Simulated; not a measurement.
Single-point calculation, with input and output: C2H8N2S

- system: C2H8N2S, SMILES CSC(N)N
- method: RKS rPW86-PBE-rvv10/x2c-TZVPPall

The geometry comes from this level: PBE0-D4/def2-TZVP. Figures and captions count atoms from 1; the log counts them from 0 in places.

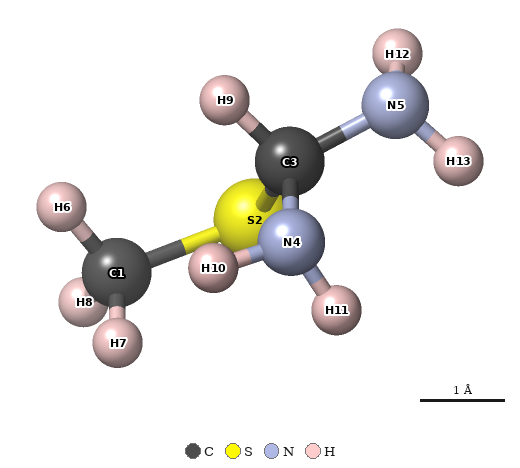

Fig. 1: The input geometry (ball-and-stick view, seen at a tilt; atoms are numbered from 1 in the order of the input).

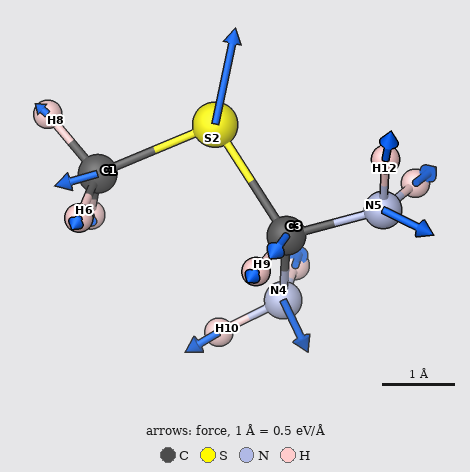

Fig. 2: Forces on the atoms as blue arrows (ball-and-stick view, seen at a tilt; atoms are numbered from 1 in the order of the input). The largest act on S2 (0.70 eV/Å); N5 (0.43 eV/Å); N4 (0.43 eV/Å); C1 (0.32 eV/Å), among others. The geometry is not a stationary point of this energy.

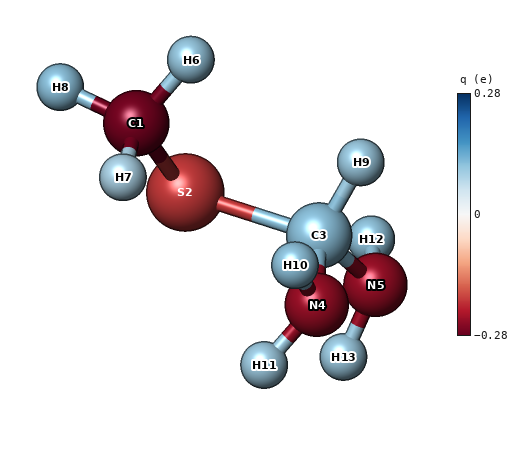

Fig. 3: Mulliken charges, as the colour of each atom (ball-and-stick view, seen at a tilt; atoms are numbered from 1 in the order of the input; Mulliken charges depend strongly on the basis). By element: C −0.27 to +0.11, S −0.20, N −0.24 and H +0.09 to +0.12 e.

The input that produced these results follows, with the program's output.

## Input file
```yaml
crystal:
  periodic: [false, false, false]
  atoms:
    - {symbol: C, position_ang: [-0.090607, -0.661884, 1.903875]}
    - {symbol: S, position_ang: [-0.715960, 0.669465, 0.871363]}
    - {symbol: C, position_ang: [0.316249, 0.427814, -0.664875]}
    - {symbol: N, position_ang: [0.136995, -0.834435, -1.309663]}
    - {symbol: N, position_ang: [0.038423, 1.496475, -1.579699]}
    - {symbol: H, position_ang: [0.991781, -0.584628, 2.031631]}
    - {symbol: H, position_ang: [-0.346533, -1.642960, 1.498894]}
    - {symbol: H, position_ang: [-0.558316, -0.563213, 2.883757]}
    - {symbol: H, position_ang: [1.357484, 0.500493, -0.338840]}
    - {symbol: H, position_ang: [0.551285, -1.582784, -0.772331]}
    - {symbol: H, position_ang: [-0.848063, -1.044354, -1.425524]}
    - {symbol: H, position_ang: [0.075628, 2.390532, -1.106050]}
    - {symbol: H, position_ang: [-0.887866, 1.394777, -1.977638]}
basis:
  gaussian: {orbitals: x2c-TZVPPall}
hamiltonian: {xc: {name: rPW86-PBE}, dispersion: rvv10}
accuracy: high
output: {forces: true}
```

Command:
```bash
dft run in.yaml --threads 4 --pin off --events-out ev --progress --plain --max-ram 10444MiB
```

## Log
```
Functional definition: rPW86-PBE+rVV10
  name "rPW86-PBE+rVV10"
  cite "Murray, Lee & Langreth, J. Chem. Theory Comput. 5, 2754 (2009) doi:10.1021/ct900365q"
  cite "Perdew, Burke & Ernzerhof, Phys. Rev. Lett. 77, 3865 (1996) doi:10.1103/PhysRevLett.77.3865"
  cite "Vydrov & Van Voorhis, J. Chem. Phys. 133, 244103 (2010) doi:10.1063/1.3521275"
  cite "Sabatini, Gorni & de Gironcoli, Phys. Rev. B 87, 041108(R) (2013) doi:10.1103/PhysRevB.87.041108"
  parent "pbe"
  exchange = rpw86_x
  correlation = pbe_c + rvv10(6.3, 0.0093)
5057 factors; integrals over basis functions are off by at most 4.9e-8 eV
mean field evaluation 1: about -16048.9601 eV, gradient 1.0e2 eV
mean field evaluation 2: about -15972.6614 eV, gradient 1.9e2 eV
mean field evaluation 4: about -16069.5047 eV, gradient 2.3e1 eV
mean field evaluation 8: about -16070.7062 eV, gradient 7.1e-1 eV
mean field evaluation 16: about -16070.7047 eV, gradient 5.3e-4 eV
mean field -16070.70474315 eV, -590.5875061957 hartree, gradient 3.2e-8 eV, S^2 0.000000; 0 other end points of the search recorded, 0 dependent functions left out
the calculation of the forces begins
reference -16070.70475749 eV, -590.5875067228 hartree; 25, 25 occupied and 253, 253 virtual orbitals, 5057 factors
Total energy: -16070.70475749 eV, -590.5875067228 hartree
Relativity: scalar
Atom 0 at    -0.090607    -0.661884     1.903875 Å, force     0.089402    -0.226835     0.212547 eV/Å
Atom 1 at    -0.715960     0.669465     0.871363 Å, force    -0.482965     0.467672     0.204438 eV/Å
Atom 2 at     0.316249     0.427814    -0.664875 Å, force     0.304961    -0.003660     0.078683 eV/Å
Atom 3 at     0.136995    -0.834435    -1.309663 Å, force     0.147254    -0.189912    -0.352488 eV/Å
Atom 4 at     0.038423     1.496475    -1.579699 Å, force     0.166788     0.177671    -0.359138 eV/Å
Atom 5 at     0.991781    -0.584628     2.031631 Å, force     0.139547    -0.010949     0.025461 eV/Å
Atom 6 at    -0.346533    -1.642960     1.498894 Å, force    -0.014413    -0.142409    -0.041449 eV/Å
Atom 7 at    -0.558316    -0.563213     2.883757 Å, force    -0.041947    -0.005462     0.116542 eV/Å
Atom 8 at     1.357484     0.500493    -0.338840 Å, force     0.150536    -0.003549     0.041445 eV/Å
Atom 9 at     0.551285    -1.582784    -0.772331 Å, force     0.102451    -0.239206     0.126531 eV/Å
Atom 10 at    -0.848063    -1.044354    -1.425524 Å, force    -0.287699    -0.084797    -0.035511 eV/Å
Atom 11 at     0.075628     2.390532    -1.106050 Å, force    -0.006681     0.265004     0.108046 eV/Å
Atom 12 at    -0.887866     1.394777    -1.977638 Å, force    -0.267235    -0.003568    -0.125107 eV/Å
Dipole moment:    -0.042806    -0.228444     0.209472 e Å
```

## Results in brief

```csv
quantity,value
outcome,converged
total energy,−16070.7048 eV
SCF solution under orbital rotations,stable
largest force (length of the vector),0.703 eV/Å
dipole moment,1.50 D
hardware,"4 threads of Arm Neoverse V1, 23 GiB of memory available, shared host"
wall time,53 s (CPU time 3.4 min)
peak memory,2.4 GiB
```
